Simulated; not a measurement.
# Rb2NiO2: a test of stability by relaxation

The task, for Rb2NiO2: relax the cell and break the symmetry and see whether a relaxation comes back.

Computed with an electronic-structure code (DFT PBE, scalar-relativistic, plane waves, PAW, unless a step's input says otherwise).

4 further runs of the same task are left out: 4 that didn't finish.

**1. The starting structure**

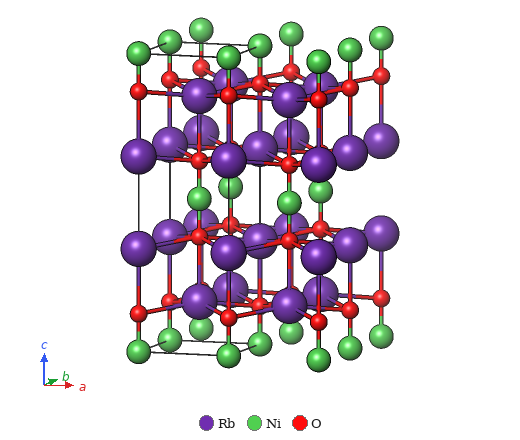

The starting structure, seen slightly off an axis (rubidium purple, nickel green, oxygen red). 2×2×1 cells are drawn. Atoms on the faces are drawn again on the opposite ones. The cell drawn here is the conventional one.

Coordinates:

```cif
data_structure
_symmetry_space_group_name_H-M 'P 1'
_symmetry_Int_Tables_number 1
_cell_length_a 7.2029
_cell_length_b 7.2029
_cell_length_c 7.2029
_cell_angle_alpha 146.381
_cell_angle_beta 146.381
_cell_angle_gamma 48.281
_cell_volume 114.08
loop_
_atom_site_label
_atom_site_type_symbol
_atom_site_fract_x
_atom_site_fract_y
_atom_site_fract_z
_atom_site_occupancy
Rb1 Rb 0.34510 0.34510 0.00000 1
Rb2 Rb 0.65490 0.65490 0.00000 1
Ni1 Ni 0.00000 0.00000 0.00000 1
O1 O 0.12730 0.12730 0.00000 1
O2 O 0.87270 0.87270 0.00000 1
```

Source of the structure: the Crystallography Open Database.

**2. Probe: one point at the start**

File input.yaml:

```yaml
crystal:
  lattice:
    - [-2.083, 2.083, 6.573]
    - [2.083, -2.083, 6.573]
    - [2.083, 2.083, -6.573]
  atoms:
    - { symbol: Rb, position: [0.3451, 0.3451, 0.0] }
    - { symbol: Rb, position: [0.6549, 0.6549, 0.0] }
    - { symbol: Ni, position: [0.0, 0.0, 0.0], spin: 2.0 }
    - { symbol: O, position: [0.1273, 0.1273, 0.0] }
    - { symbol: O, position: [0.8727, 0.8727, 0.0] }
basis:
  ecutwfc: 420
kpoints:
  mp_grid: { grid: [6, 6, 6] }
hamiltonian:
  xc: pbe
scf:
  occupations: { method: gaussian, width: 0.1 }
  lower_state_search: "off"
output:
  forces: true
  stress: true
  eigenvalues: true
  populations: true
magnetization:
  spin_polarized: true
```

The run is started by

```sh
$ dft run input.yaml --threads 1 --pin off --max-ram 2560MiB --backend cpu --events-out ev --progress --plain --runs-dir out
```

Log, cut to the lines that bear on the results:

```text
Warning: RAYON_NUM_THREADS=1 ignored (pool sized by the plan → 1); use --threads N
[...]
Pseudopotentials: kind: paw
Pseudopotential: Rb, paw, valence charge 9, recommended cutoff 420 eV (normal), Rb.paw
Pseudopotential: Ni, paw, valence charge 18, recommended cutoff 420 eV (normal), Ni.paw
Pseudopotential: O, paw, valence charge 6, recommended cutoff 420 eV (normal), O.paw
Functional definition: PBE
[...]
Crystal: 5 atoms, lattice volume = 114.078 Å³
Basis set: ecut = 420 eV, 2201 PW (Γ), FFT grids on a1+a3, a2+a3, a3, exchange–correlation on 60×60×100 points (8 copies of the dense FFT grid, shifted against one another)
Bands: 30, of which v1, the nominal top of the filled ones, is band 24 counted from 1 (23 counted from 0)
[...]
  atom   1  Rb     0.00000000     0.00000000     0.18627451
  atom   2  Rb    -0.00000000     0.00000000    -0.18627451
  atom   3  Ni     0.00000000     0.00000000     0.00000000
  atom   4  O     -0.00000000     0.00000000     0.82158040
  atom   5  O      0.00000000    -0.00000000    -0.82158040
[...]
--- Stress (GPa, compression-positive) ---
        0.897546      -0.000000       0.000000
       -0.000000       0.897546      -0.000000
        0.000000       0.000000       4.367577
  P = ⅓ Tr σ = 2.0542 GPa (20.542 kbar)
--- Band table (eV; the first three rows and the last of 60) ---
[...]
--- Löwdin populations: 5 sites ---
  site symbol       q [e]    m [muB]
     0     Rb      8.2150    -0.0079
     1     Rb      8.2150    -0.0079
     2     Ni     17.3430     1.1453
     3      O      6.9631     0.4435
     4      O      6.9631     0.4435
  spilling = 0.006266 (of n_electrons = 48.000000)
```

It took 19 s on 1 thread of Arm Neoverse V2, shared host; peak memory 0.45 GiB.

By site:

```csv
atom,moment in the atom's sphere (μB),Löwdin electrons
Rb1,0.00,8.21
Rb2,0.00,8.21
Ni3,1.18,17.34
O4,0.30,6.96
O5,0.30,6.96
```

The Löwdin counts miss 0.30 of the 48 electrons, which the atomic orbitals do not span, so they are no charges.

Read-out: pressure 2.1 GPa, largest force 0.82 eV/Å, gap on this mesh 1.02 eV. With stress or forces this large, a rough relaxation on a coarse mesh goes ahead of the careful one.

**3. Coarse relaxation**

File input.yaml:

```yaml
crystal:
  lattice:
    - [-2.083, 2.083, 6.573]
    - [2.083, -2.083, 6.573]
    - [2.083, 2.083, -6.573]
  atoms:
    - { symbol: Rb, position: [0.3451, 0.3451, 0.0] }
    - { symbol: Rb, position: [0.6549, 0.6549, 0.0] }
    - { symbol: Ni, position: [0.0, 0.0, 0.0], spin: 1.3 }
    - { symbol: O, position: [0.1273, 0.1273, 0.0], spin: 0.33 }
    - { symbol: O, position: [0.8727, 0.8727, 0.0], spin: 0.33 }
basis:
  ecutwfc: 420
kpoints:
  mp_grid: { grid: [6, 6, 6] }
hamiltonian:
  xc: pbe
scf:
  occupations: { method: gaussian, width: 0.1 }
output:
  forces: true
  stress: true
  eigenvalues: true
  populations: true
magnetization:
  spin_polarized: true
relax:
  adjacent_minimum: "off"
  f_tol: 0.05
  max_steps: 80
  cell: { stress_tol: 0.5 }
```

The run is started by

```sh
$ dft run input.yaml --threads 1 --pin off --max-ram 2560MiB --backend cpu --events-out ev --progress --plain --runs-dir out
```

Log:

```text
Warning: RAYON_NUM_THREADS=1 ignored (pool sized by the plan → 1); use --threads N
basis.fft_grid_basis auto: the FFT boxes are laid along the combinations [[1, 0, 1], [0, 1, 1], [0, 0, 1]] of the cell's own vectors, 4.166, 4.166 and 7.203 Å long. The dense box has 30×30×50 points. Along the cell's own vectors, as sized, it would have 50×50×50, 2.78 times as many. Of the 16 symmetry operations that the crystal satisfies within crystal.symmetry.tolerance (time reversal apart; of a slab, those that keep its plane) the dense box along the cell's own vectors carries 16, and the one as laid loses 12 of those. basis.fft_grid_basis: typed keeps the cell's own vectors: state it where this run's energies or levels are differenced outside the engine with another run's, or held beside a run that keeps those vectors.
Engine: dft, aarch64-unknown-linux-gnu
Pseudopotentials: kind: paw
Pseudopotential: Rb, paw, valence charge 9, recommended cutoff 420 eV (normal), Rb.paw
Pseudopotential: Ni, paw, valence charge 18, recommended cutoff 420 eV (normal), Ni.paw
Pseudopotential: O, paw, valence charge 6, recommended cutoff 420 eV (normal), O.paw
Functional definition: PBE
  parameter kappa = 0.804
  parameter beta = 0.06672455060314922
  exchange = pbe_x(kappa = kappa, mu = beta*pi^2/3)
  correlation = pbe_c(beta = beta)
Crystal: 5 atoms, lattice volume = 114.078 Å³
Basis set: ecut = 420 eV, 2201 PW (Γ), FFT grids on a1+a3, a2+a3, a3, exchange–correlation on 60×60×100 points (8 copies of the dense FFT grid, shifted against one another)
Bands: 30, of which v1, the nominal top of the filled ones, is band 24 counted from 1 (23 counted from 0)
Symmetry: 16 space group operations
Space group: I4/mmm (ITA 139), of the structure as read, at distance tolerance 4.8e-5 Å
Magnetic group: BNS 139.531 (UNI 1191), of the structure as read, at distance tolerance 4.8e-5 Å
k-points: 30 of 216
Non-local potential: Rb, projectors of the file, l = 0: 3, l = 1: 2, l = 2: 2
Non-local potential: Ni, projectors of the file, l = 0: 3, l = 1: 2, l = 2: 3, l = 3: 1
Non-local potential: O, projectors of the file, l = 0: 2, l = 1: 2, l = 2: 1
PAW form: soft (Blöchl's): semilocal exchange-correlation on the pseudo side does not see the compensation charge
PAW one-centre angular grid: Rb, 110 points (default); XC on 64 Gauss nodes
PAW one-centre angular grid: Ni, 590 points (default); XC on 64 Gauss nodes
PAW one-centre angular grid: O, 110 points (default); XC on 64 Gauss nodes
Initial density: superposition of atomic densities (chi_scale 0.1, normalization cell, long waves kept (reshape's long-wave potential 0.06 eV rms))
Starting moments: Σ|m| = 1.96 μB on 3 of 5 sites
Initial wavefunctions: pseudopotential atomic-orbital guess
Functional: x = pbe(κ = 0.804, μ = 0.2195149727645171), c = pbe(β = 0.06672455060314922)
SCF iter   1: F=—  HF=-13510.078856 eV  |F-HF|=—  |Δ(HF+E_count)|=         —  Δρ=5.89e-2 (↑3.91e-2 ↓5.89e-2)  dr2=7.67e0  dr2_m=4.22e-1  M=2.000 μB ∫|m|=2.163 μB  β_m=0.30  ethr=3.10e-3  ⟨swp⟩=7.2  Hψ=8184  notcnv=0
Mixer restart at iter 1: flushing history
preconditioner: auto → Resta (q_TF=auto, 2.362 Å⁻¹)  ε∞=4.8  [insulator: Δε(μ)=0.444 eV  Ē_g=10.660 eV  σ=0.100 eV  W_gap=1.00  n_scr=32 (ndim 8)  ℏωp=20.9 eV  f_vac=0.000  D(μ)=0.00/eV (n_scr^D=0)  ε∞_Penn≈4.8]
spin=Collinear: Resta preconditioning applied to the charge; magnetization (m = ρ↑ − ρ↓) channel mixes plain (no charge-response kernel on spin).
SCF iter   2: F=—  HF=-13507.650140 eV  |F-HF|=—  |Δ(HF+E_count)|=    2.43e0  Δρ=3.42e-2 (↑1.85e-2 ↓3.42e-2)  dr2=1.77e0  dr2_m=2.15e-1  M=2.000 μB ∫|m|=2.176 μB  β_m=0.43  ethr=3.10e-3  ⟨swp⟩=3.0  Hψ=3895  notcnv=0  defer=73
SCF iter   3: F=—  HF=-13508.791854 eV  |F-HF|=—  |Δ(HF+E_count)|=    1.14e0  Δρ=1.72e-2 (↑9.32e-3 ↓1.72e-2)  dr2=4.21e-1  dr2_m=5.95e-2  M=2.000 μB ∫|m|=2.205 μB  β_m=0.49  ethr=3.10e-3  ⟨swp⟩=3.9  Hψ=3673  notcnv=0  defer=73
SCF iter   4: F=—  HF=-13509.597271 eV  |F-HF|=—  |Δ(HF+E_count)|=   8.05e-1  Δρ=9.19e-3 (↑9.19e-3 ↓8.94e-3)  dr2=2.51e-1  dr2_m=1.46e-2  M=2.000 μB ∫|m|=2.211 μB  β_m=0.54  ethr=8.77e-4  ⟨swp⟩=3.0  Hψ=3375  notcnv=0  defer=77
SCF iter   5: F=—  HF=-13509.948659 eV  |F-HF|=—  |Δ(HF+E_count)|=         —  Δρ=2.56e-3 (↑2.56e-3 ↓2.50e-3)  dr2=3.44e-2  dr2_m=6.69e-4  M=2.000 μB ∫|m|=2.232 μB  β_m=0.54  ethr=5.23e-4  ⟨swp⟩=3.0  Hψ=3326  notcnv=0  defer=77
Mixer restart at iter 5: flushing history
SCF iter   6: F=—  HF=-13509.952801 eV  |F-HF|=—  |Δ(HF+E_count)|=   4.14e-3  Δρ=1.72e-3 (↑1.42e-3 ↓1.72e-3)  dr2=1.42e-2  dr2_m=2.46e-4  M=2.000 μB ∫|m|=2.236 μB  β_m=0.77  ethr=7.16e-5  ⟨swp⟩=1.4  Hψ=2299  notcnv=0  defer=75
SCF iter   7: F=—  HF=-13509.961607 eV  |F-HF|=—  |Δ(HF+E_count)|=   8.81e-3  Δρ=3.05e-3 (↑1.83e-3 ↓3.05e-3)  dr2=1.83e-2  dr2_m=4.90e-4  M=2.000 μB ∫|m|=2.239 μB  β_m=0.55  ethr=2.97e-5  ⟨swp⟩=2.0  Hψ=3463  notcnv=0  defer=76
SCF iter   8: F=—  HF=-13509.958988 eV  |F-HF|=—  |Δ(HF+E_count)|=   2.62e-3  Δρ=4.77e-4 (↑4.77e-4 ↓3.55e-4)  dr2=4.56e-4  dr2_m=1.86e-5  M=2.000 μB ∫|m|=2.242 μB  β_m=0.77  ethr=2.97e-5  ⟨swp⟩=2.1  Hψ=3236  notcnv=0  defer=76
SCF iter   9: F=—  HF=-13509.959700 eV  |F-HF|=—  |Δ(HF+E_count)|=   7.12e-4  Δρ=1.49e-4 (↑1.49e-4 ↓1.34e-4)  dr2=5.25e-5  dr2_m=8.26e-7  M=2.000 μB ∫|m|=2.242 μB  β_m=0.68  ethr=9.50e-7  ⟨swp⟩=2.0  Hψ=3257  notcnv=0  defer=76
SCF iter  10: F=—  HF=-13509.959798 eV  |F-HF|=—  |Δ(HF+E_count)|=   9.85e-5  Δρ=5.76e-5 (↑2.88e-5 ↓5.76e-5)  dr2=5.54e-6  dr2_m=6.19e-7  M=2.000 μB ∫|m|=2.242 μB  β_m=0.83  ethr=1.09e-7  ⟨swp⟩=2.0  Hψ=2880  notcnv=0  defer=76
SCF iter  11: F=—  HF=-13509.959808 eV  |F-HF|=—  |Δ(HF+E_count)|=   1.02e-5  Δρ=1.93e-5 (↑9.34e-6 ↓1.93e-5)  dr2=6.91e-7  dr2_m=8.86e-8  M=2.000 μB ∫|m|=2.242 μB  β_m=0.91  ethr=1.15e-8  ⟨swp⟩=2.0  Hψ=2752  notcnv=0  defer=76
SCF iter  12: F=—  HF=-13509.959810 eV  |F-HF|=—  |Δ(HF+E_count)|=   1.28e-6  Δρ=9.26e-6 (↑4.33e-6 ↓9.26e-6)  dr2=1.63e-7  dr2_m=8.63e-9  M=2.000 μB ∫|m|=2.242 μB  β_m=0.96  ethr=1.44e-9  ⟨swp⟩=2.0  Hψ=2805  notcnv=0  defer=76
SCF iter  13: F=—  HF=-13509.959810 eV  |F-HF|=—  |Δ(HF+E_count)|=   3.82e-8  Δρ=8.10e-7 (↑8.10e-7 ↓7.98e-7)  dr2=4.30e-9  dr2_m=1.55e-10  M=2.000 μB ∫|m|=2.242 μB  β_m=0.98  ethr=3.39e-10  ⟨swp⟩=2.0  Hψ=2408  notcnv=0  defer=76
SCF iter  14: F=-13509.959810 eV  HF=-13509.959810 eV  |F-HF|=8.85e-9  |Δ(HF+E_count)|=   6.18e-9  Δρ=2.24e-6 (↑1.15e-6 ↓2.24e-6)  dr2=9.79e-9  dr2_m=4.08e-10  M=2.000 μB ∫|m|=2.242 μB  ethr=8.95e-12  ⟨swp⟩=9.4  Hψ=7627  notcnv=0
SCF 1 converged in 14 iterations: F = -13509.959810 eV  dr2 = 9.79e-9
relax step   1: F+E_penalty+E_count = -13509.95980979 eV  Δ(F+E_penalty+E_count) = +0.000e0 eV  max|allowed force component| = 8.215e-1 eV/Å  Δτ_max = 0.0000 Å  P = +2.054 GPa  Ω = 114.078 Å³  (14 SCF iters, dr2 threshold 1.00e-7 eV, accepted)
[... 19 lines left out ...]
relax step   2: F+E_penalty+E_count = -13509.94540131 eV  Δ(F+E_penalty+E_count) = +1.441e-2 eV  max|allowed force component| = 3.626e-1 eV/Å  Δτ_max = 0.1949 Å  P = +0.540 GPa  Ω = 118.213 Å³  energy of the carried Pulay correction = -5.551e-3 eV  (10 SCF iters, dr2 threshold 5.00e-7 eV, rejected (line search))
[... 17 lines left out ...]
relax step   3: F+E_penalty+E_count = -13509.99441446 eV  Δ(F+E_penalty+E_count) = -3.460e-2 eV  max|allowed force component| = 2.980e-1 eV/Å  Δτ_max = 0.0776 Å  P = +0.537 GPa  Ω = 117.473 Å³  energy of the carried Pulay correction = -4.571e-3 eV  (11 SCF iters, accepted)
[... 14 lines left out ...]
relax step   4: F+E_penalty+E_count = -13509.99721485 eV  Δ(F+E_penalty+E_count) = -2.800e-3 eV  max|allowed force component| = 8.584e-2 eV/Å  Δτ_max = 0.0073 Å  P = +0.145 GPa  Ω = 117.938 Å³  energy of the carried Pulay correction = -5.187e-3 eV  (8 SCF iters, dr2 threshold 5.00e-7 eV, accepted)
[... 13 lines left out ...]
relax step   5: F+E_penalty+E_count = -13509.99753191 eV  Δ(F+E_penalty+E_count) = -3.171e-4 eV  max|allowed force component| = 1.179e-3 eV/Å  Δτ_max = 0.0077 Å  P = -0.001 GPa  Ω = 118.113 Å³  energy of the carried Pulay correction = -5.418e-3 eV  (7 SCF iters, dr2 threshold 4.61e-7 eV, accepted)
[... 13 lines left out ...]
relax step   6: F+E_penalty+E_count = -13510.00430507 eV  Δ(F+E_penalty+E_count) = -6.773e-3 eV  max|allowed force component| = 1.411e-3 eV/Å  Δτ_max = 0.0000 Å  P = +0.098 GPa  Ω = 118.113 Å³  stress off target by 1.26e-1 GPa  SCF on the basis re-selected at this cell (its energy is not comparable with the rows above)  (8 SCF iters)
basis re-selected at this cell: Δ(F+E_penalty+E_count) = -6.773e-3 eV, ΔP = +0.099 GPa vs the last step (what re-selecting the basis moved, of the pressure what is left beyond the Pulay correction that the steps carried, after the strain that the cell walked since its last selection, with what the two solves' SCF thresholds leave and, on support functions, any second-order correction that the steps lacked; it is no measure of the basis error at this ecutwfc). This SCF's stress stands 1.26e-1 GPa from its target on what of the cell is left free (relax.cell.stress_tol is 5.00e-1 GPa) and its largest allowed force component is 1.41e-3 eV/Å (relax.f_tol is 5.00e-2 eV/Å): within both
SCF converged after 8 iterations
Magnetization: 2.0000 μB (25.0000 up, 23.0000 down)
Absolute magnetization: 2.2502 μB (∫|ρ↑−ρ↓|, with the PAW one-centre terms)
Spin contamination: 0.0121 ħ² per cell (⟨S²⟩ above its minimum at these occupations)
Per-site moments (μB) at R_I (Å): [(0.0021099991585286086, 1.1991538908306798), (0.002109999158528582, 1.1991538908306796), (1.1796916896266794, 0.7009762635078058), (0.3085440174649536, 0.7009762635078062), (0.30854401746495347, 0.7009762635078058)]
Free energy (F): -13510.004305 eV
Harris-Foulkes:  -13510.004305 eV  (|F-HF|=2.75e-9)
Internal energy: -13510.004305 eV  (E = F + TS)
E sigma→0 (E₀):  -13510.004305 eV
Fermi energy:    5.218916 eV
--- Per-component energies (eV) ---
  E_band       = -692.510417
  E_kinetic    = 1010.159500
  E_local      = -7800.348486  (includes V_loc(G=0)·N_el)
  E_nonlocal   = 1072.761655
  E_hartree    = 3126.374970
  E_xc         = -492.921012
  E_vxc        = -570.318247  (∫ρ·V_xc dr)
  E_paw        = -7174.720382  (= ΣΔE_a)
  E_vpaw       = -657.525259  (= ΣTr[D̂ρ^β])
  E_aug_tail   = 0.005398  (compensation charges beyond the density's cutoff)
  E_ewald      = -3251.315948
  E_smearing   = -0.000000  (= −TS)
  E_closure    = -0.000000  (closes the sum)
  Σ components = -13510.004305   (vs F -13510.004305, Δ=0.00e0)
--- Forces (eV/Å), atoms counted from 1 ---
  atom   1  Rb    -0.00000000    -0.00000000    -0.00120657
  atom   2  Rb     0.00000000     0.00000000     0.00120657
  atom   3  Ni     0.00000000     0.00000000     0.00000000
  atom   4  O     -0.00000000    -0.00000000    -0.00141069
  atom   5  O      0.00000000    -0.00000000     0.00141069
  max |Σ_I F_I| component: 6.07e-18 eV/Å
--- Stress (GPa, compression-positive) ---
        0.125746       0.000000       0.000000
        0.000000       0.125746       0.000000
        0.000000       0.000000       0.043448
  P = ⅓ Tr σ = 0.0983 GPa (0.983 kbar)
--- Band table (eV; the first three rows and the last of 60) ---
  k-point 0 ↑: bands = ["-99.2575", "-60.6748", "-59.0640", "-59.0640", "-21.2783", "-21.1995", "-12.4735", "-12.0065", "-5.7827", "-5.3373", "-5.3373", "-5.1791", "-5.1791", "-5.1338", "0.0778", "0.8649", "0.8649", "2.4973", "2.7230", "2.7230", "3.3241", "3.3976", "3.4525", "4.4902", "4.4902", "7.3580", "9.6854", "10.6067", "10.8054", "10.8247"]
[... 3 lines left out ...]
--- Relaxed structure (5 steps of the walk, 4 accepted, 1 SCFs on fresh bases) ---
  F+E_penalty+E_count = -13510.00430507 eV   max|allowed force component| = 1.411e-3 eV/Å   (the final SCF, on the basis selected at the relaxed cell)
  cell:  # Å, volume = 118.1129 Å³
    - [-2.117882429173603, 2.117882429173603, 6.583146135969398]
    - [2.117882429173603, -2.117882429173603, 6.583146135969398]
    - [2.117882429173603, 2.117882429173603, -6.583146135969398]
  atoms:
    - { symbol: Rb, position: [0.3498613000979169, 0.3498613000979169, 3.7946782180364254e-34] }
    - { symbol: Rb, position: [0.6501386999020833, 0.6501386999020833, 4.661150375959866e-34] }
    - { symbol: Ni, position: [2.6391654890868816e-19, 2.63916548908687e-19, -1.2417734965329817e-33] }
    - { symbol: O, position: [0.12906719380704781, 0.12906719380704781, 1.9814312829327855e-34] }
    - { symbol: O, position: [0.8709328061929523, 0.8709328061929523, -1.485781812776559e-34] }
--- Löwdin populations: 5 sites ---
  site symbol       q [e]    m [muB]
     0     Rb      8.2175    -0.0094
     1     Rb      8.2175    -0.0094
     2     Ni     17.3481     1.1434
     3      O      6.9579     0.4482
     4      O      6.9579     0.4482
  spilling = 0.006276 (of n_electrons = 48.000000)
```

It took 78 s on 1 thread of Arm Neoverse V2, shared host; peak memory 0.49 GiB.

Step by step:

| step | energy from step 1 (eV/cell) | largest force component (eV/Å) | pressure (GPa) | volume (Å³) |
| --- | --- | --- | --- | --- |
| 1 | 0.0000 | 0.8215 | 2.05 | 114.08 |
| 2 | 0.0144 | 0.3626 | 0.54 | 118.21 |
| 3 | -0.0346 | 0.2980 | 0.54 | 117.47 |
| 4 | -0.0374 | 0.0858 | 0.14 | 117.94 |
| 5 | -0.0377 | 0.0012 | 0.00 | 118.11 |
| 6 | -0.0445 | 0.0014 | 0.10 | 118.11 |

Step 1 is the start. Step 6 repeats the geometry before it on a plane-wave basis chosen anew for that cell, so its energy need not be comparable with the rows above. Step 2 was tried and not accepted.

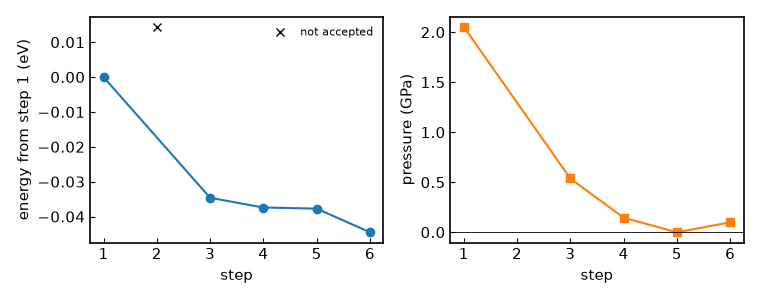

Energy and pressure along the relaxation.

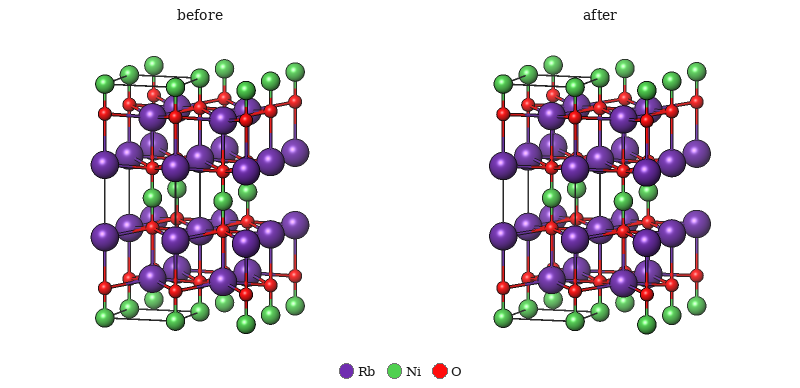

The structure before (left) and after (right) the relaxation, drawn at the same scale. The change is too small to see at this scale.

Lengths and angles in the start's conventional setting:

|  | before | after | change |
| --- | --- | --- | --- |
| a (Å) | 4.166 | 4.236 | +1.7 % |
| b (Å) | 4.166 | 4.236 | +1.7 % |
| c (Å) | 13.146 | 13.166 | +0.2 % |
| volume (Å³/atom) | 22.82 | 23.62 | +3.5 % |
| shortest distance (Å) | 1.673 | 1.699 | +1.5 % |
| space group (0.01 Å) | I4/mmm | I4/mmm | same |

The run keeps the 16 symmetry operations of the start, so it could not have lowered the symmetry.

Site by site:

| atom | moment in the atom's sphere (μB) | Löwdin electrons |
| --- | --- | --- |
| Rb1 | 0.00 | 8.22 |
| Rb2 | 0.00 | 8.22 |
| Ni3 | 1.18 | 17.35 |
| O4 | 0.31 | 6.96 |
| O5 | 0.31 | 6.96 |

The Löwdin counts miss 0.30 of the 48 electrons, which the atomic orbitals do not span, so they are no charges.

(Continued in part 2 of 4.)
